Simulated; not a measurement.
# The AlP/GaP superlattice along [001]: levels across the interface

Aim: core levels and layer-resolved states across the AlP/GaP superlattice along [001].

Calculated with an electronic-structure code; DFT, PBE, plane-wave PAW, default files, scalar-relativistic.

**1. The structure**

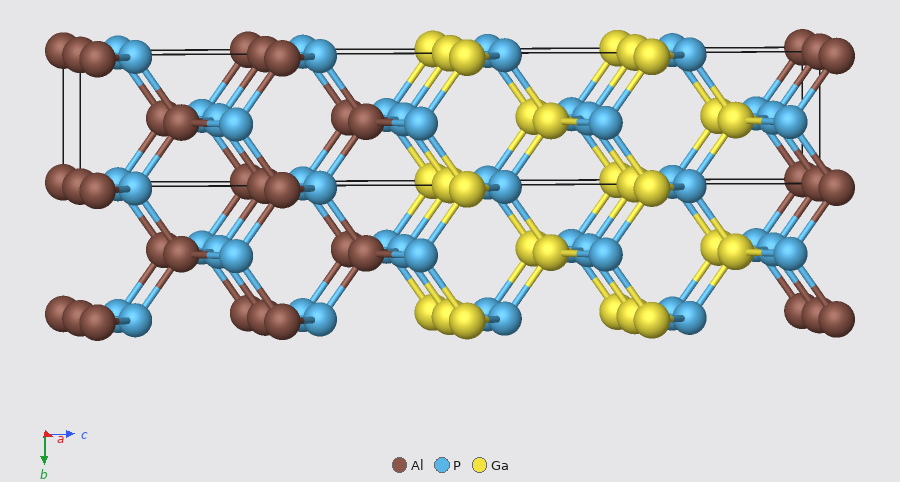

The starting structure, seen from the side, with the c axis across the page (aluminium brown, phosphorus blue, gallium yellow). 2×2×1 cells are drawn. Some periodic images of atoms are drawn too.

The cell holds 16 atoms: 4 Al, 8 P and 4 Ga. Its edges and angles: a = 3.854 Å, b = 3.854 Å, c = 21.804 Å, α = 90.0°, β = 90.0°, γ = 90.0°. It derives from AlP and GaP. How the cell was made: superlattice; lower half AlP; upper half GaP; 8 atomic planes a side; in-plane lattice 5.4505 Å as the cubic edge. The structure's axis is c.

**2. Relaxation**

Atoms near a foreign or missing neighbour move off the ideal sites, so they are relaxed first.

input.yaml reads:

```yaml
crystal:
  lattice:
    - [3.8540855109, 0.0, 0.0]
    - [0.0, 3.8540855109, 0.0]
    - [0.0, 0.0, 21.8041]
  atoms:
    - { symbol: Al, position: [0.0, 0.0, 0.0] }
    - { symbol: P, position: [0.5, 0.0, 0.0625060195] }
    - { symbol: Al, position: [0.5, 0.5, 0.125012039] }
    - { symbol: P, position: [0.0, 0.5, 0.1875180585] }
    - { symbol: Al, position: [0.0, 0.0, 0.250024078] }
    - { symbol: P, position: [0.5, 0.0, 0.3125300976] }
    - { symbol: Al, position: [0.5, 0.5, 0.3750361171] }
    - { symbol: P, position: [0.0, 0.5, 0.4375421366] }
    - { symbol: Ga, position: [0.0, 0.0, 0.5000481561] }
    - { symbol: P, position: [0.5, 0.0, 0.5625421366] }
    - { symbol: Ga, position: [0.5, 0.5, 0.6250361171] }
    - { symbol: P, position: [0.0, 0.5, 0.6875300976] }
    - { symbol: Ga, position: [0.0, 0.0, 0.750024078] }
    - { symbol: P, position: [0.5, 0.0, 0.8125180585] }
    - { symbol: Ga, position: [0.5, 0.5, 0.875012039] }
    - { symbol: P, position: [0.0, 0.5, 0.9375060195] }
kpoints:
  mp_grid: { grid: [6, 6, 2] }
scf:
  occupations: { method: fermi_dirac, width: 0.02 }
  n_extra_bands: 16
hamiltonian:
  xc: pbe
  pseudopotentials: { kind: paw }
output:
  forces: true
relax:
  f_tol: 0.03
  max_steps: 40
  cell: { fix: [a, b, angles] }
```

On the command line:

```sh
dft run input.yaml --threads 8 --pin off --max-ram 12288MiB --backend cpu --events-out ev --progress --plain --runs-dir out
```

Numbers of over 12 decimals in the logs are rounded to 6 here.

Output:

```text
Warning: the atoms were moved onto the symmetric positions of the space group found under crystal.symmetry.tolerance 1.0e-5 (fractional; no operation is sought that the atoms, as they stand in a round, miss by more than twice it, and no atom is moved by as much as it), and the run uses the moved positions. Before a round's move an operation carried an atom to 2.63e-4 Å from where it should land, the largest such dist [...]
scf.n_extra_bands = 16 over 52 filled bands (N_el = 104.0): the run solves 68 bands
Engine: dft, x86_64-unknown-linux-gnu
Pseudopotentials: kind: paw
Pseudopotential: Al, paw, valence charge 3, recommended cutoff 420 eV (normal), Al.paw
Pseudopotential: P, paw, valence charge 5, recommended cutoff 420 eV (normal), P.paw
Pseudopotential: Ga, paw, valence charge 13, recommended cutoff 420 eV (normal), Ga.paw
Functional definition: PBE
  parameter kappa = 0.804
  parameter beta = 0.066725
  exchange = pbe_x(kappa = kappa, mu = beta*pi^2/3)
  correlation = pbe_c(beta = beta)
Crystal: 16 atoms, lattice volume = 323.878 Å³
Basis set: ecut = 420 eV, 6345 PW (Γ), exchange–correlation on 54×54×300 points (8 copies of the dense FFT grid, shifted against one another)
Bands: 68, of which v1, the nominal top of the filled ones, is band 52 counted from 1 (51 counted from 0)
Symmetry: 8 space group operations
Space group: P-4m2 (ITA 115), of the structure as read, at distance tolerance 6.9e-5 Å
k-points: 20 of 72
Non-local potential: Al, projectors of the file, l = 0: 2, l = 1: 2, l = 2: 1
Non-local potential: P, projectors of the file, l = 0: 2, l = 1: 2, l = 2: 2
Non-local potential: Ga, projectors of the file, l = 0: 2, l = 1: 2, l = 2: 3, l = 3: 1
PAW form: soft (Blöchl's): semilocal exchange-correlation on the pseudo side does not see the compensation charge
PAW one-centre angular grid: Al, 110 points (default); XC on 64 Gauss nodes
PAW one-centre angular grid: P, 110 points (default); XC on 64 Gauss nodes
PAW one-centre angular grid: Ga, 590 points (default); XC on 64 Gauss nodes
Initial density: superposition of atomic densities (neutral atoms: chi_scale 0, normalization atom), corrected by the library's trained network
Initial wavefunctions: pseudopotential atomic-orbital guess
Functional: x = pbe(κ = 0.804, μ = 0.219515), c = pbe(β = 0.066725)
SCF iter   1: F=—  HF=-23335.898878 eV  |F-HF|=—  |Δ(HF+E_count)|=         —  Δρ=1.34e-3  dr2=1.03e-2  ethr=1.77e-3  ⟨swp⟩=9.2  Hψ=6693  notcnv=0  defer=18
preconditioner: auto → Resta (q_TF=auto, 2.258 Å⁻¹)  ε∞=4.0  [insulator: Δε(μ)=1.395 eV  Ē_g=12.249 eV  σ=0.020 eV  W_gap=1.00  n_scr=58 (ndim 8)  ℏωp=21.0 eV  f_vac=0.000  D(μ)=0.00/eV (n_scr^D=0)  ε∞_Penn≈4.0]
SCF iter   2: F=—  HF=-23335.889618 eV  |F-HF|=—  |Δ(HF+E_count)|=   9.26e-3  Δρ=9.25e-4  dr2=2.84e-3  ethr=9.87e-6  ⟨swp⟩=3.0  Hψ=2994  notcnv=0  defer=166
SCF iter   3: F=—  HF=-23335.889420 eV  |F-HF|=—  |Δ(HF+E_count)|=   1.98e-4  Δρ=3.54e-4  dr2=6.63e-4  ethr=2.73e-6  ⟨swp⟩=2.5  Hψ=2148  notcnv=0  defer=166
SCF iter   4: F=—  HF=-23335.889507 eV  |F-HF|=—  |Δ(HF+E_count)|=   8.73e-5  Δρ=1.26e-4  dr2=6.85e-5  ethr=6.37e-7  ⟨swp⟩=2.9  Hψ=2170  notcnv=0  defer=166
SCF iter   5: F=—  HF=-23335.889390 eV  |F-HF|=—  |Δ(HF+E_count)|=   1.18e-4  Δρ=4.80e-5  dr2=7.24e-6  ethr=6.59e-8  ⟨swp⟩=2.0  Hψ=2182  notcnv=0  defer=166
SCF iter   6: F=—  HF=-23335.889402 eV  |F-HF|=—  |Δ(HF+E_count)|=   1.18e-5  Δρ=9.42e-6  dr2=4.54e-7  ethr=6.96e-9  ⟨swp⟩=2.0  Hψ=2210  notcnv=0  defer=166
SCF iter   7: F=—  HF=-23335.889402 eV  |F-HF|=—  |Δ(HF+E_count)|=   3.73e-7  Δρ=4.71e-6  dr2=4.81e-8  ethr=9.62e-11  ⟨swp⟩=5.1  Hψ=4921  notcnv=0
SCF iter   8: F=-23335.889402 eV  HF=-23335.889402 eV  |F-HF|=3.09e-9  |Δ(HF+E_count)|=   3.11e-8  Δρ=1.78e-6  dr2=7.35e-9  ethr=4.62e-11  ⟨swp⟩=4.0  Hψ=4543  notcnv=0
SCF 1 converged in 8 iterations: F = -23335.889402 eV  dr2 = 7.35e-9
  greatest PAW one-centre occupation: 0.994 electrons in one spin orbital (limit 2), on the Ga atom at site 14 (counted from 0), in its partial waves of l = 2
relax step   1: F+E_penalty+E_count = -23335.88940191 eV  Δ(F+E_penalty+E_count) = +0.000e0 eV  max|allowed force component| = 6.310e-2 eV/Å  Δτ_max = 0.0000 Å  P = +2.646 GPa  Ω = 323.878 Å³  fix = [a, b, alpha, beta, gamma]  reactions: a +2.697, b +2.697 GPa  (8 SCF iters, dr2 threshold 1.00e-7 eV, accepted)
Crystal: 16 atoms, lattice volume = 329.471 Å³
Basis set: ecut = 420 eV, 6475 PW (Γ), exchange–correlation on 54×54×300 points (8 copies of the dense FFT grid, shifted against one another)
Initial density: handed on by an earlier stage of this run
Initial wavefunctions: those handed on with the density
iter 1 solved again at ethr=5.89e-6 eV; its pass at ethr=3.10e-3 eV (dr2=6.12e-3 eV) is discarded
SCF iter   1: F=—  HF=-23335.937406 eV  |F-HF|=—  |Δ(HF+E_count)|=         —  Δρ=1.21e-3  dr2=6.18e-3  ethr=5.89e-6  ⟨swp⟩=4.9  Hψ=7078  notcnv=0  defer=5
preconditioner: auto → Resta (q_TF=auto, 2.251 Å⁻¹)  ε∞=3.9  [insulator: Δε(μ)=1.436 eV  Ē_g=12.186 eV  σ=0.020 eV  W_gap=1.00  n_scr=58 (ndim 8)  ℏωp=20.9 eV  f_vac=0.000  D(μ)=0.00/eV (n_scr^D=0)  ε∞_Penn≈3.9]
SCF iter   2: F=—  HF=-23335.936615 eV  |F-HF|=—  |Δ(HF+E_count)|=   7.91e-4  Δρ=7.06e-4  dr2=2.08e-3  ethr=5.89e-6  ⟨swp⟩=1.1  Hψ=1363  notcnv=0
SCF iter   3: F=—  HF=-23335.936546 eV  |F-HF|=—  |Δ(HF+E_count)|=   6.94e-5  Δρ=1.11e-4  dr2=4.01e-5  ethr=2.00e-6  ⟨swp⟩=2.2  Hψ=1974  notcnv=0
SCF iter   4: F=—  HF=-23335.936417 eV  |F-HF|=—  |Δ(HF+E_count)|=   1.29e-4  Δρ=7.35e-5  dr2=1.30e-5  ethr=3.85e-8  ⟨swp⟩=2.0  Hψ=2467  notcnv=0
iter 5 did not close the SCF: its close was put off for the readings that it lacked (scf_convergence_deferred on its scf_iter line)
SCF iter   5: F=-23335.936410 eV  HF=-23335.936408 eV  |F-HF|=1.81e-6  |Δ(HF+E_count)|=   8.83e-6  Δρ=1.91e-5  dr2=1.24e-6  ethr=1.25e-8  ⟨swp⟩=2.0  Hψ=2420  notcnv=0
SCF iter   6: F=-23335.936411 eV  HF=-23335.936411 eV  |F-HF|=8.17e-8  |Δ(HF+E_count)|=   2.19e-6  Δρ=4.40e-6  dr2=6.08e-8  ethr=1.19e-9  ⟨swp⟩=3.1  Hψ=4886  notcnv=0
SCF 2 converged in 6 iterations: F = -23335.936411 eV  dr2 = 6.08e-8
relax step   2: F+E_penalty+E_count = -23335.93641068 eV  Δ(F+E_penalty+E_count) = -4.701e-2 eV  max|allowed force component| = 9.141e-3 eV/Å  Δτ_max = 0.0033 Å  P = +1.130 GPa  Ω = 329.471 Å³  energy of the carried Pulay correction = -1.273e-3 eV  fix = [a, b, alpha, beta, gamma]  reactions: a +1.589, b +1.589 GPa  (6 SCF iters, dr2 threshold 1.60e-6 eV, accepted)
Crystal: 16 atoms, lattice volume = 329.984 Å³
Basis set: ecut = 420 eV, 6491 PW (Γ), exchange–correlation on 54×54×300 points (8 copies of the dense FFT grid, shifted against one another)
iter 1 solved again at ethr=4.61e-8 eV; its pass at ethr=3.10e-3 eV (dr2=4.79e-5 eV) is discarded
SCF iter   1: F=—  HF=-23335.936661 eV  |F-HF|=—  |Δ(HF+E_count)|=         —  Δρ=1.12e-4  dr2=5.00e-5  ethr=4.61e-8  ⟨swp⟩=3.5  Hψ=5752  notcnv=0
preconditioner: auto → Resta (q_TF=auto, 2.251 Å⁻¹)  ε∞=3.9  [insulator: Δε(μ)=1.438 eV  Ē_g=12.180 eV  σ=0.020 eV  W_gap=1.00  n_scr=58 (ndim 8)  ℏωp=20.8 eV  f_vac=0.000  D(μ)=0.00/eV (n_scr^D=0)  ε∞_Penn≈3.9]
SCF iter   2: F=—  HF=-23335.936654 eV  |F-HF|=—  |Δ(HF+E_count)|=   7.50e-6  Δρ=6.46e-5  dr2=1.71e-5  ethr=4.61e-8  ⟨swp⟩=1.1  Hψ=1363  notcnv=0
SCF iter   3: F=—  HF=-23335.936654 eV  |F-HF|=—  |Δ(HF+E_count)|=   2.25e-7  Δρ=1.12e-5  dr2=3.91e-7  ethr=1.64e-8  ⟨swp⟩=2.0  Hψ=2098  notcnv=0
SCF iter   4: F=—  HF=-23335.936654 eV  |F-HF|=—  |Δ(HF+E_count)|=   3.42e-7  Δρ=7.39e-6  dr2=1.41e-7  ethr=3.76e-10  ⟨swp⟩=2.0  Hψ=2493  notcnv=0
iter 5 did not close the SCF: its close was put off for the readings that it lacked (scf_convergence_deferred on its scf_iter line)
SCF iter   5: F=-23335.936654 eV  HF=-23335.936654 eV  |F-HF|=1.73e-8  |Δ(HF+E_count)|=   4.93e-8  Δρ=1.88e-6  dr2=1.15e-8  ethr=1.35e-10  ⟨swp⟩=2.0  Hψ=2394  notcnv=0
SCF iter   6: F=-23335.936654 eV  HF=-23335.936654 eV  |F-HF|=9.09e-11  |Δ(HF+E_count)|=   2.05e-8  Δρ=3.99e-7  dr2=4.12e-10  ethr=1.11e-11  ⟨swp⟩=2.1  Hψ=4497  notcnv=0
SCF 3 converged in 6 iterations: F = -23335.936654 eV  dr2 = 4.12e-10
relax step   3: F+E_penalty+E_count = -23335.93665407 eV  Δ(F+E_penalty+E_count) = -2.434e-4 eV  max|allowed force component| = 1.167e-3 eV/Å  Δτ_max = 0.0006 Å  P = +0.997 GPa  Ω = 329.984 Å³  energy of the carried Pulay correction = -1.389e-3 eV  fix = [a, b, alpha, beta, gamma]  reactions: a +1.494, b +1.494 GPa  (6 SCF iters, dr2 threshold 1.14e-7 eV, accepted)
Initial wavefunctions: pseudopotential atomic-orbital guess (no wavefunctions were taken with the density)
iter 1 solved again at ethr=7.48e-7 eV; its pass at ethr=3.10e-3 eV (dr2=7.78e-4 eV) is discarded
SCF iter   1: F=—  HF=-23335.934952 eV  |F-HF|=—  |Δ(HF+E_count)|=         —  Δρ=2.32e-4  dr2=4.02e-6  ethr=7.48e-7  ⟨swp⟩=4.0  Hψ=10038  notcnv=0
preconditioner: auto → Resta (q_TF=auto, 2.251 Å⁻¹)  ε∞=3.9  [insulator: Δε(μ)=1.439 eV  Ē_g=12.180 eV  σ=0.020 eV  W_gap=1.00  n_scr=58 (ndim 8)  ℏωp=20.8 eV  f_vac=0.000  D(μ)=0.00/eV (n_scr^D=0)  ε∞_Penn≈3.9]
SCF iter   2: F=—  HF=-23335.937369 eV  |F-HF|=—  |Δ(HF+E_count)|=   2.42e-3  Δρ=1.18e-4  dr2=1.20e-6  ethr=3.87e-9  ⟨swp⟩=2.4  Hψ=2517  notcnv=0
SCF iter   3: F=—  HF=-23335.938210 eV  |F-HF|=—  |Δ(HF+E_count)|=   8.41e-4  Δρ=1.55e-5  dr2=6.54e-8  ethr=1.15e-9  ⟨swp⟩=2.0  Hψ=2328  notcnv=0
SCF iter   4: F=—  HF=-23335.938223 eV  |F-HF|=—  |Δ(HF+E_count)|=   1.34e-5  Δρ=8.46e-7  dr2=2.19e-9  ethr=6.29e-11  ⟨swp⟩=2.0  Hψ=2428  notcnv=0
SCF iter   5: F=—  HF=-23335.938223 eV  |F-HF|=—  |Δ(HF+E_count)|=   2.10e-9  Δρ=3.92e-7  dr2=5.51e-10  ethr=2.11e-12  ⟨swp⟩=3.0  Hψ=2588  notcnv=0
SCF iter   6: F=-23335.938223 eV  HF=-23335.938223 eV  |F-HF|=3.13e-10  |Δ(HF+E_count)|=   1.54e-9  Δρ=1.44e-7  dr2=7.94e-11  ethr=1.00e-12  ⟨swp⟩=5.0  Hψ=4827  notcnv=0
SCF 4 converged in 6 iterations: F = -23335.938223 eV  dr2 = 7.94e-11
relax step   4: F+E_penalty+E_count = -23335.93822322 eV  Δ(F+E_penalty+E_count) = -1.569e-3 eV  max|allowed force component| = 1.142e-3 eV/Å  Δτ_max = 0.0000 Å  P = +1.002 GPa  Ω = 329.984 Å³  fix = [a, b, alpha, beta, gamma]  reactions: a +1.496, b +1.496 GPa  stress off target by 1.47e-2 GPa on what of the cell is left free  SCF on the basis re-selected at this cell (its energy is not comparable with the rows above)  (6 SCF iters)
basis re-selected at this cell: Δ(F+E_penalty+E_count) = -1.569e-3 eV, ΔP = +0.005 GPa vs the last step (what re-selecting the basis moved, of the pressure what is left beyond the Pulay correction that the steps carried, after the strain that the cell walked since its last selection, with what the two solves' SCF thresholds leave and, on support functions, any second-order correction that the steps lacked; it is no m [...]
SCF converged after 6 iterations
Free energy (F): -23335.938223 eV
Harris-Foulkes:  -23335.938223 eV  (|F-HF|=3.13e-10)
Internal energy: -23335.938223 eV  (E = F + TS)
E sigma→0 (E₀):  -23335.938223 eV
Fermi energy:    6.702212 eV
--- Per-component energies (eV) ---
  E_band       = -259.675137
  E_kinetic    = 1117.021376
  E_local      = -18802.954197  (includes V_loc(G=0)·N_el)
  E_nonlocal   = 2013.672938
  E_hartree    = 8984.671650
  E_xc         = -927.586250
  E_vxc        = -834.143351  (∫ρ·V_xc dr)
  E_paw        = -14381.695005  (= ΣΔE_a)
  E_vpaw       = -1722.615777  (= ΣTr[D̂ρ^β])
  E_aug_tail   = -0.000401  (compensation charges beyond the density's cutoff)
  E_ewald      = -1339.068335
  E_smearing   = -0.000000  (= −TS)
  E_closure    = -0.000000  (closes the sum)
  Σ components = -23335.938223   (vs F -23335.938223, Δ=0.00e0)
--- Forces (eV/Å), atoms counted from 1 ---
  atom   1  Al    -0.00000000     0.00000000    -0.00038082
  atom   2  P      0.00000000    -0.00000000     0.00050954
  atom   3  Al    -0.00000000     0.00000000    -0.00063773
  atom   4  P      0.00000000    -0.00000000     0.00000000
  atom   5  Al    -0.00000000     0.00000000     0.00063773
  atom   6  P      0.00000000    -0.00000000    -0.00050954
  atom   7  Al    -0.00000000     0.00000000     0.00038082
  atom   8  P      0.00000000    -0.00000000    -0.00114229
  atom   9  Ga    -0.00000000     0.00000000     0.00101890
  atom  10  P      0.00000000    -0.00000000    -0.00072089
  atom  11  Ga    -0.00000000     0.00000000     0.00058425
  atom  12  P      0.00000000    -0.00000000     0.00000000
  atom  13  Ga    -0.00000000     0.00000000    -0.00058425
  atom  14  P      0.00000000    -0.00000000     0.00072089
  atom  15  Ga    -0.00000000     0.00000000    -0.00101890
  atom  16  P      0.00000000    -0.00000000     0.00114229
  max |Σ_I F_I| component: 1.44e-16 eV/Å
--- Stress (GPa, compression-positive) ---
        1.496147       0.000000      -0.000000
        0.000000       1.496147      -0.000000
       -0.000000      -0.000000       0.014729
  P = ⅓ Tr σ = 1.0023 GPa (10.023 kbar)
--- Relaxed structure (3 steps of the walk, 3 accepted, 1 SCFs on fresh bases) ---
  F+E_penalty+E_count = -23335.93822322 eV   max|allowed force component| = 1.142e-3 eV/Å   (the final SCF, on the basis selected at the relaxed cell)
  cell:  # Å, volume = 329.9839 Å³
    - [3.8540855109, 0, 0]
    - [0, 3.8540855109, 0]
    - [0, 0, 22.215190]
  atoms:
    - { symbol: Al, position: [0, 0, -0.000168729] }
    - { symbol: P, position: [0.500000, 0, 0.062382] }
    - { symbol: Al, position: [0.500000, 0.500000, 0.124954] }
    - { symbol: P, position: [0, 0.500000, 0.187524] }
    - { symbol: Al, position: [0, 0, 0.250095] }
    - { symbol: P, position: [0.500000, 0, 0.312666] }
    - { symbol: Al, position: [0.500000, 0.500000, 0.375217] }
    - { symbol: P, position: [0, 0.500000, 0.437518] }
    - { symbol: Ga, position: [0, 0, 0.500220] }
    - { symbol: P, position: [0.500000, 0, 0.562666] }
    - { symbol: Ga, position: [0.500000, 0.500000, 0.625085] }
    - { symbol: P, position: [0, 0.500000, 0.687524] }
    - { symbol: Ga, position: [0, 0, 0.749963] }
    - { symbol: P, position: [0.500000, 0, 0.812383] }
    - { symbol: Ga, position: [0.500000, 0.500000, 0.874828] }
    - { symbol: P, position: [0, 0.500000, 0.937530] }
```

The job ended after 14 s (8 threads of AMD EPYC 9B14 (Zen 4), shared host; peak memory 1.3 GiB; 96 s of CPU time).

The steps of the relaxation:

```tsv
step	energy less that of the first step (eV)	largest force component (eV/Å)	pressure (GPa)	volume (Å³)
1	0.0000	0.0631	2.65	323.88
2	-0.0470	0.0091	1.13	329.47
3	-0.0473	0.0012	1.00	329.98
4*	-0.0488	0.0011	1.00	329.98
```

Relaxation steps marked * repeat the geometry before them on a plane-wave basis chosen anew for their cell, so energy and pressure can jump there.

The run keeps the 8 symmetry operations that it works with, so distortions that break them were not tested.

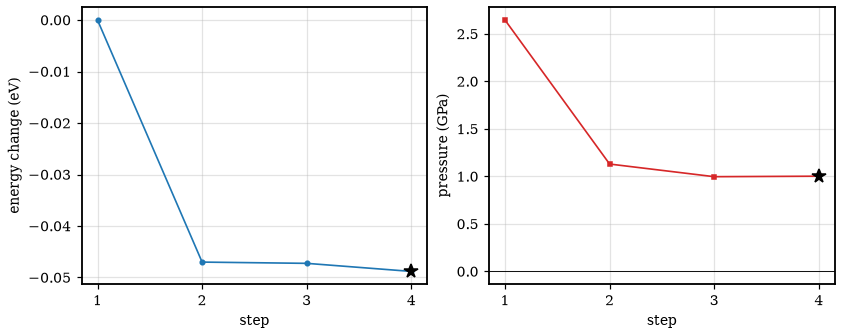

Energy and pressure along the relaxation. Stars mark steps on a basis chosen anew.

```tsv
cell as run	before	after	change
a (Å)	3.854	3.854	+0.0 %
b (Å)	3.854	3.854	+0.0 %
c (Å)	21.804	22.215	+1.9 %
volume (Å³/atom)	20.24	20.62	+1.9 %
```

Numbers from this step:

| Property | Result |
| --- | --- |
| free energy | -23335.9382 eV |
| Fermi energy | 6.702 eV |
| gap by band count | 1.439 eV |
| symmetry operations | 8 |
| pressure | 1.002 GPa |

The relaxation ends with a largest force component of 0.0011 eV/Å.

(Part 1 of 4 ends here.)

[Logs are printed without paths, hosts, clocks, repeated set-up lines and the standing remarks that a program may print on its own settings, such as how far it seeks lower states.]

[Hosts, paths, dates, database ids (printed as entryN), source tags and the programs' standing remarks are cut or masked in the printed files.]

[Maps of the electrostatic potential energy from the program leave out the sawtooth potential of an applied field or a dipole correction, so their vacuum need not be flat; work functions include it.]
